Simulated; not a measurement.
Single-point calculation of B$_{3}$N$_{3}$O

- system: B$_{3}$N$_{3}$O (slab, 7 atoms in the cell)
- method: DFT, PBE, dispersion d3bj, plane waves, norm-conserving potentials, no spin polarisation

The structure derives from a Materials Project entry.

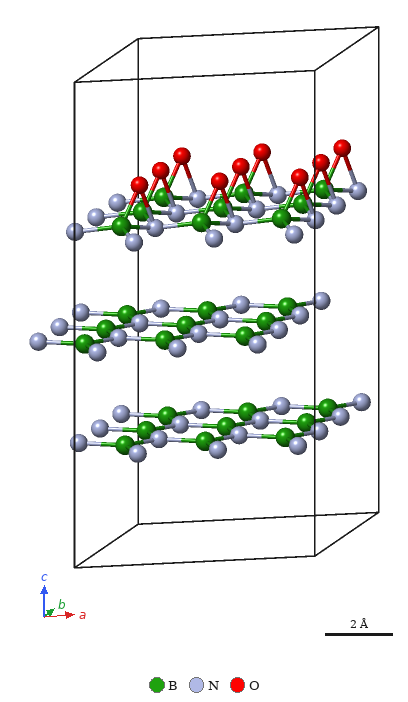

*The structure as given in the input (ball-and-stick view of the 3 × 3 repeat of the cell, with the vacuum cut short, seen slightly off an axis; bonded neighbours outside the cell are drawn too).*

Near neighbours in the crystal (not all of them lie inside the picture): B has 3 N at 1.45 Å; N has 3 B at 1.45 Å; B has 3 N at 1.47 Å and 1 O at 1.40 Å; N has 3 B at 1.47 Å and 1 O at 1.55 Å; O has 1 B at 1.40 Å and 1 N at 1.55 Å.

Input:
```yaml
crystal:
  lattice:
    - [2.5051851808, 0.0, 0.0]
    - [1.2500915904, 2.17099604, 0.0]
    - [0.0, 0.0, 25.6789643053]
  atoms:
    - { symbol: B, position: [0.4998931263, 0.4998931263, 0.3310102346] }
    - { symbol: "N", position: [0.8334068837, 0.8334068837, 0.3310102346] }
    - { symbol: B, position: [1.1016941372, 1.1016941372, 0.4609179705] }
    - { symbol: "N", position: [0.4351345773, 0.4351345773, 0.4609219067] }
    - { symbol: B, position: [0.4627279804, 0.4627279804, 0.5934102404] }
    - { symbol: "N", position: [0.7963942859, 0.7963942859, 0.5842612193] }
    - { symbol: O, position: [0.6414363161, 0.6414363161, 0.638719737] }
basis:
  ecutwfc: 420
kpoints:
  mp_grid: { grid: [12, 12, 1], shift: [0.5, 0.5, 0.0] }
hamiltonian:
  xc: pbe
  dispersion: d3bj
  pseudopotentials: { kind: nc }
scf:
  occupations: { method: gaussian, width: 0.05 }
output:
  forces: true
  eigenvalues: true
efield:
  axis: 3
  dipole_correction: true
  ramp_width: 0.04
```

Run as:
```bash
dft run input.yaml --threads 1 --pin off --max-ram 2560MiB --backend cpu --events-out ev --progress --plain --runs-dir out
```

What the program printed:
```
Warning: basis.ecutwfc = 420 eV is below the records' recommended 1240 eV, and the density's cutoff is lower with it unless basis.ecutrho_ratio is high enough to keep the records' density cutoff: compare with a run at a higher cutoff
Engine: dft, aarch64-unknown-linux-gnu
Pseudopotentials: kind: nc
Pseudopotential: B, nc, valence charge 3, recommended cutoff 1116 eV (normal), B.nc.paw
Pseudopotential: N, nc, valence charge 5, recommended cutoff 1240 eV (normal), N.nc.paw
Pseudopotential: O, nc, valence charge 6, recommended cutoff 1240 eV (normal), O.nc.paw
Functional definition: PBE
  parameter kappa = 0.804
  parameter beta = 0.06672455060314922
  exchange = pbe_x(kappa = kappa, mu = beta*pi^2/3)
  correlation = pbe_c(beta = beta)
Crystal: 7 atoms, lattice volume = 139.661 Å³
Basis set: ecut = 420 eV, 2719 PW (Γ), exchange–correlation on 36×36×360 points (8 copies of the dense FFT grid, shifted against one another)
Bands: 22, of which v1, the nominal top of the filled ones, is band 15 counted from 1 (14 counted from 0)
Symmetry: 2 space group operations
Space group: Cm (ITA 8), of the structure as read, at distance tolerance 5.2e-5 Å
k-points: 42 of 144 (time reversal used)
Non-local potential: B, projectors of the file, l = 0: 2, l = 1: 2
Non-local potential: N, projectors of the file, l = 0: 2, l = 1: 2
Non-local potential: O, projectors of the file, l = 0: 2, l = 1: 2, l = 2: 1
Initial wavefunctions: pseudopotential atomic-orbital guess
Functional: x = pbe(κ = 0.804, μ = 0.2195149727645171), c = pbe(β = 0.06672455060314922)
SCF iter   1: F=—  HF=-1561.626535 eV  |F-HF|=—  |Δ(HF+E_count)|=         —  Δρ=1.14e-1  dr2=8.10e0  ethr=3.10e-3  p=-0.000 e·Å  D=-6.11e-6 V/Å  ΔV_dip=0.00 eV  dr2_dipole=1.53e-3  V_vac-E_F(+/−)=5.72/5.72 eV  ⟨swp⟩=11.2  Hψ=7551  notcnv=0  defer=7
efield: sawtooth ramp at fractional position 0.9649 (placed from the atoms, in the widest stretch of the axis that holds none; the zero of the levels goes with the place), width 0.0400; the density the first Hamiltonian is built on has a dipole p = -0.000 e·Å; the dipole correction subtracts the counter field D = -6.11e-6 V/Å, which shifts the + side's vacuum level by +0.00 eV against the − side's; the planar-averaged density in the ramp window peaks in size at 6.2e-5 e/Å³
preconditioner: auto → none  [insulator: Δε(μ)=1.559 eV  Ē_g=16.569 eV  σ=0.050 eV  W_gap=1.00  n_scr=16 (ndim 8)  ℏωp=17.0 eV  f_vac=0.558  D(μ)=0.00/eV (n_scr^D=0)  ε∞_Penn≈2.1]
SCF iter   2: F=—  HF=-1559.894085 eV  |F-HF|=—  |Δ(HF+E_count)|=    1.73e0  Δρ=5.65e-2  dr2=3.72e0  ethr=3.10e-3  p=0.024 e·Å  D=3.14e-2 V/Å  ΔV_dip=-0.81 eV  dr2_dipole=2.87e-1  V_vac-E_F(+/−)=4.25/5.05 eV  ⟨swp⟩=4.4  Hψ=2760  notcnv=0  defer=83
SCF iter   3: F=—  HF=-1563.392379 eV  |F-HF|=—  |Δ(HF+E_count)|=    3.50e0  Δρ=1.10e-1  dr2=1.35e2  ethr=3.10e-3  p=-0.286 e·Å  D=-3.70e-1 V/Å  ΔV_dip=9.51 eV  dr2_dipole=5.63e1  V_vac-E_F(+/−)=10.39/0.89 eV  ⟨swp⟩=5.5  Hψ=2884  notcnv=0  defer=92  recentre
SCF iter   4: F=—  HF=-1562.576604 eV  |F-HF|=—  |Δ(HF+E_count)|=   8.16e-1  Δρ=9.65e-2  dr2=2.15e2  ethr=3.10e-3  p=0.194 e·Å  D=2.52e-1 V/Å  ΔV_dip=-6.46 eV  dr2_dipole=1.01e2  V_vac-E_F(+/−)=2.84/9.30 eV  ⟨swp⟩=5.0  Hψ=3012  notcnv=0  defer=82
SCF iter   5: F=—  HF=-1559.429442 eV  |F-HF|=—  |Δ(HF+E_count)|=    3.15e0  Δρ=2.89e-2  dr2=9.99e-1  ethr=3.10e-3  p=-0.046 e·Å  D=-5.97e-2 V/Å  ΔV_dip=1.53 eV  dr2_dipole=5.42e-2  V_vac-E_F(+/−)=5.16/3.63 eV  ⟨swp⟩=4.0  Hψ=1983  notcnv=0  defer=74
SCF iter   6: F=—  HF=-1559.321418 eV  |F-HF|=—  |Δ(HF+E_count)|=   1.08e-1  Δρ=1.38e-2  dr2=2.19e-1  ethr=3.10e-3  p=-0.077 e·Å  D=-9.97e-2 V/Å  ΔV_dip=2.56 eV  dr2_dipole=3.48e-3  V_vac-E_F(+/−)=5.55/2.99 eV  ⟨swp⟩=2.7  Hψ=1468  notcnv=0  defer=84
SCF iter   7: F=—  HF=-1559.265073 eV  |F-HF|=—  |Δ(HF+E_count)|=   5.63e-2  Δρ=2.92e-3  dr2=1.99e-2  ethr=7.29e-4  p=-0.065 e·Å  D=-8.48e-2 V/Å  ΔV_dip=2.18 eV  dr2_dipole=2.81e-3  V_vac-E_F(+/−)=5.30/3.13 eV  ⟨swp⟩=4.6  Hψ=1995  notcnv=0  defer=85
SCF iter   8: F=—  HF=-1559.261750 eV  |F-HF|=—  |Δ(HF+E_count)|=   3.32e-3  Δρ=1.00e-3  dr2=9.41e-3  ethr=6.62e-5  p=-0.061 e·Å  D=-7.88e-2 V/Å  ΔV_dip=2.02 eV  dr2_dipole=4.23e-3  V_vac-E_F(+/−)=5.15/3.13 eV  ⟨swp⟩=3.6  Hψ=2031  notcnv=0  defer=86
SCF iter   9: F=—  HF=-1559.261152 eV  |F-HF|=—  |Δ(HF+E_count)|=   5.98e-4  Δρ=5.78e-4  dr2=7.89e-3  ethr=3.14e-5  p=-0.062 e·Å  D=-8.05e-2 V/Å  ΔV_dip=2.07 eV  dr2_dipole=3.72e-3  V_vac-E_F(+/−)=5.15/3.09 eV  ⟨swp⟩=1.4  Hψ=890  notcnv=0  defer=86
SCF iter  10: F=—  HF=-1559.260493 eV  |F-HF|=—  |Δ(HF+E_count)|=   6.58e-4  Δρ=5.39e-4  dr2=6.61e-3  ethr=2.63e-5  p=-0.064 e·Å  D=-8.33e-2 V/Å  ΔV_dip=2.14 eV  dr2_dipole=3.10e-3  V_vac-E_F(+/−)=5.16/3.03 eV  ⟨swp⟩=1.3  Hψ=869  notcnv=0  defer=86
SCF iter  11: F=—  HF=-1559.259978 eV  |F-HF|=—  |Δ(HF+E_count)|=   5.16e-4  Δρ=4.90e-4  dr2=5.63e-3  ethr=2.20e-5  p=-0.066 e·Å  D=-8.57e-2 V/Å  ΔV_dip=2.20 eV  dr2_dipole=2.57e-3  V_vac-E_F(+/−)=5.17/2.97 eV  ⟨swp⟩=1.3  Hψ=858  notcnv=0  defer=86
SCF iter  12: F=—  HF=-1559.259028 eV  |F-HF|=—  |Δ(HF+E_count)|=   9.49e-4  Δρ=4.51e-4  dr2=4.08e-3  ethr=1.88e-5  p=-0.070 e·Å  D=-9.02e-2 V/Å  ΔV_dip=2.32 eV  dr2_dipole=1.99e-3  V_vac-E_F(+/−)=5.19/2.87 eV  ⟨swp⟩=1.5  Hψ=876  notcnv=0  defer=86
SCF iter  13: F=—  HF=-1559.257289 eV  |F-HF|=—  |Δ(HF+E_count)|=   1.74e-3  Δρ=3.71e-4  dr2=8.15e-4  ethr=1.36e-5  p=-0.081 e·Å  D=-1.05e-1 V/Å  ΔV_dip=2.69 eV  dr2_dipole=2.39e-4  V_vac-E_F(+/−)=5.27/2.58 eV  ⟨swp⟩=2.5  Hψ=1371  notcnv=0  defer=85
SCF iter  14: F=—  HF=-1559.256861 eV  |F-HF|=—  |Δ(HF+E_count)|=   4.28e-4  Δρ=9.84e-5  dr2=1.77e-5  ethr=2.72e-6  p=-0.089 e·Å  D=-1.15e-1 V/Å  ΔV_dip=2.95 eV  dr2_dipole=2.64e-6  V_vac-E_F(+/−)=5.35/2.40 eV  ⟨swp⟩=2.5  Hψ=1508  notcnv=0  defer=85
SCF iter  15: F=—  HF=-1559.254483 eV  |F-HF|=—  |Δ(HF+E_count)|=   2.38e-3  Δρ=5.71e-5  dr2=3.74e-6  ethr=5.90e-8  p=-0.088 e·Å  D=-1.14e-1 V/Å  ΔV_dip=2.93 eV  dr2_dipole=6.27e-9  V_vac-E_F(+/−)=5.34/2.41 eV  ⟨swp⟩=2.6  Hψ=2005  notcnv=0  defer=84
SCF iter  16: F=—  HF=-1559.254483 eV  |F-HF|=—  |Δ(HF+E_count)|=   8.77e-7  Δρ=1.77e-5  dr2=1.15e-7  ethr=1.25e-8  p=-0.088 e·Å  D=-1.14e-1 V/Å  ΔV_dip=2.94 eV  dr2_dipole=8.95e-13  V_vac-E_F(+/−)=5.34/2.41 eV  ⟨swp⟩=2.1  Hψ=1394  notcnv=0  defer=84
SCF iter  17: F=-1559.254483 eV  HF=-1559.254483 eV  |F-HF|=4.08e-8  |Δ(HF+E_count)|=   4.80e-8  Δρ=5.95e-6  dr2=5.22e-8  ethr=3.33e-10  p=-0.088 e·Å  D=-1.14e-1 V/Å  ΔV_dip=2.94 eV  dr2_dipole=3.26e-10  V_vac-E_F(+/−)=5.34/2.41 eV  ⟨swp⟩=18.5  Hψ=7158  notcnv=0
WARN: efield: at this solve's end the planar-averaged density reaches 1.02e-5 e/Å³ inside the ramp window [0.9259, 0.0438] (bound 1e-5 e/Å³), and 8.76e-6 e/Å³ on another of its planes; the window's nearer edge stands 7.38 Å from this solve's nearest atom along the axis. Its work functions, free energy, forces, stress, dipole, levels and responses can be off, and this figure does not tell by how much. A short vacuum, a low `basis.ecutwfc` or `basis.ecutrho_ratio` and negative occupations (`scf.occupations.method`) can put density there. See the manual's quickstart, § The vacuum guard
SCF 1 converged in 17 iterations: F = -1559.254483 eV  dr2 = 5.22e-8
```

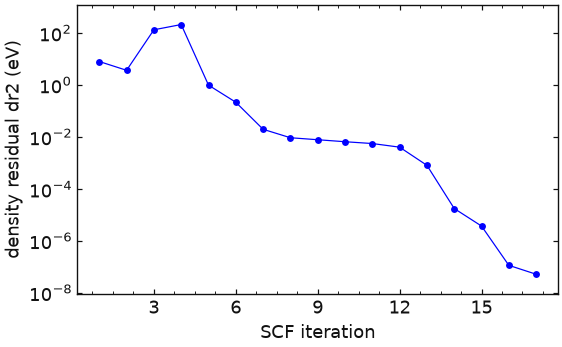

*Convergence of the self-consistent field: density residual dr2 against the SCF iteration.*

The residual comes down, with one marked jump up, by a factor of about 40, at step 3.

```
SCF converged after 17 iterations
Free energy (F): -1559.254483 eV
Harris-Foulkes:  -1559.254483 eV  (|F-HF|=4.08e-8)
Internal energy: -1559.254483 eV  (E = F + TS)
E sigma→0 (E₀):  -1559.254483 eV
Fermi energy:    1.500336 eV
Dipole field:    D = -0.114279 V/Å  (p = -0.088203 e·Å, saw-weighted, corrected)
Work function:   Φ+ = 5.3438 eV   Φ− = 2.4097 eV
Levels:          The Fermi level and band energies are counted from a zero that moves with the ramp; work functions are not
Vacuum region:   at the solve's end the planar-averaged density reaches 1.02e-5 e/Å³ inside the ramp window [0.9259, 0.0438] (bound 1e-5 e/Å³), and 8.76e-6 e/Å³ on another of its planes
--- Per-component energies (eV) ---
  E_band       = -286.725215
  E_kinetic    = 985.939673
  E_local      = -23840.741605  (includes V_loc(G=0)·N_el)
  E_nonlocal   = -24.648626
  E_hartree    = 11558.818741
  E_xc         = -514.387280
  E_vxc        = -525.857620  (∫ρ·V_xc dr)
  E_efield     = 0.005040  (sawtooth field / dipole correction)
  E_vefield    = 0.958974  (∫n·V_field dr)
  E_ewald      = 10276.590025
  E_disp       = -0.830451  (pairwise vdW)
  E_smearing   = -0.000000  (= −TS)
  E_closure    = 0.000000  (closes the sum)
  Σ components = -1559.254483   (vs F -1559.254483, Δ=0.00e0)
--- Forces (eV/Å), atoms counted from 1 ---
  atom   1  B      0.02147664     0.01241605     0.01294940
  atom   2  N     -0.01940619    -0.01121908    -0.02388418
  atom   3  B      0.00746686     0.00431673     0.01607568
  atom   4  N     -0.02646554    -0.01530022     0.03879138
  atom   5  B     -0.11308763    -0.06537808    -0.54421935
  atom   6  N      0.63339406     0.36617701    -2.01227448
  atom   7  O     -0.50339863    -0.29102420     2.51271472
  max |Σ_I F_I| component: 1.53e-4 eV/Å
--- Band table (eV; the first three rows and the last of 42) ---
  k-point 0: bands = ["-25.6554", "-20.7169", "-20.5513", "-18.0362", "-8.0144", "-7.3443", "-6.6359", "-4.3946", "-3.3082", "-3.2302", "-3.1746", "-3.1207", "-3.0691", "-1.7139", "0.2390", "2.6227", "3.1115", "4.1983", "5.0657", "6.2563", "6.5530", "7.6603"]
  k-point 1: bands = ["-25.5028", "-20.5281", "-20.3627", "-17.9091", "-7.7779", "-7.2148", "-6.4536", "-5.2935", "-4.1794", "-4.0721", "-3.9275", "-3.6088", "-3.5012", "-1.7030", "0.1264", "2.7938", "3.3744", "4.5265", "5.3736", "6.5683", "6.8619", "7.8768"]
  k-point 2: bands = ["-25.1597", "-20.0829", "-19.9269", "-17.6205", "-7.7188", "-6.9973", "-6.3837", "-5.8703", "-5.8076", "-5.6969", "-4.7564", "-4.3523", "-4.2419", "-1.9984", "-0.4450", "3.1764", "4.0736", "5.2632", "5.9928", "7.2112", "7.5199", "8.0004"]
  k-point 41: bands = ["-23.4618", "-17.7307", "-17.6138", "-17.0715", "-11.1704", "-11.0173", "-10.9390", "-7.5052", "-7.1713", "-6.5693", "-6.4572", "-3.2234", "-3.0341", "-2.4596", "0.2717", "2.2221", "2.7441", "3.2171", "7.3070", "7.8302", "7.9806", "10.5779"]
```

Results in brief:

- outcome: converged
- electrons treated: 30
- free energy: −1559.2545 eV
- Fermi energy: 1.500 eV
- gap on the k-point mesh: 1.44 eV
- largest force (length of the vector): 2.579 eV/Å
- hardware: 1 thread of Arm Neoverse V2, 24 GiB of memory available, shared host
- wall time: 20 s
- peak memory: 0.3 GiB

Settings chosen away from the usual ones: kpoints.mp_grid.shift set to [0.5, 0.5, 0.0]; hamiltonian.pseudopotentials set to {"kind": "nc"}; magnetization removed. These settings are looser than, or depart from, a standard set-up, so the numbers are not reference values for this system. Warnings of the run: the cutoff is below the recommended one; the density in the vacuum is higher than it should be, so vacuum levels may be off.
